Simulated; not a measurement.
# A sum rule for AlN

AlN (space group F4̄3m, No. 216), a = 4.368 Å. The program computed the response with PBE, from independent transitions between the bands, on a mesh of 14 × 14 × 14 k-points, with Gaussian lines of 0.17 eV full width.

All transitions between bands add to the electrons' share of the dielectric constant, ε∞, each weighted by the inverse of its energy.

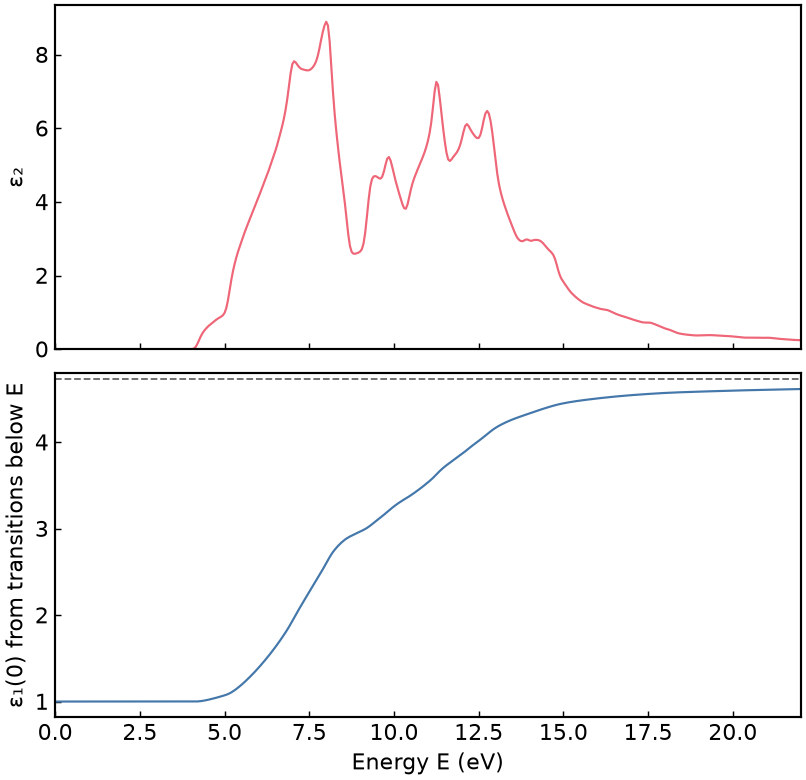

The lower curve adds up the transitions by ε₁(0) = 1 + (2/π) ∫ ε₂(E)/E dE, from zero to the energy on the axis. The dashed line marks where the run's own curve of ε₁ starts, 4.73. Half of what exceeds 1 is reached at 8.5 eV; transitions above 12 eV add 0.86. The integral ends at 4.61, so a small part comes from transitions beyond the plot. Weighted with E instead of 1/E, the same integral counts electrons: up to 22 eV it comes to 5.3 electrons for each AlN.

Without local fields ε∞ as a rule comes out larger than with them. Excitons are missing, so measured absorption is stronger near its onset. Since PBE tends to underestimate gaps, a measured ε∞ is probably lower. This is not the usual form of AlN, which has the space group P6₃mc.

The run (SCF and optical response, PBE, AlN, 2 atoms, k-mesh 9×9×9, cutoff 420 eV, dense mesh 14×14×14) took 1.4 s on 4 threads of AMD EPYC 9R45 (Zen 5), shared host.
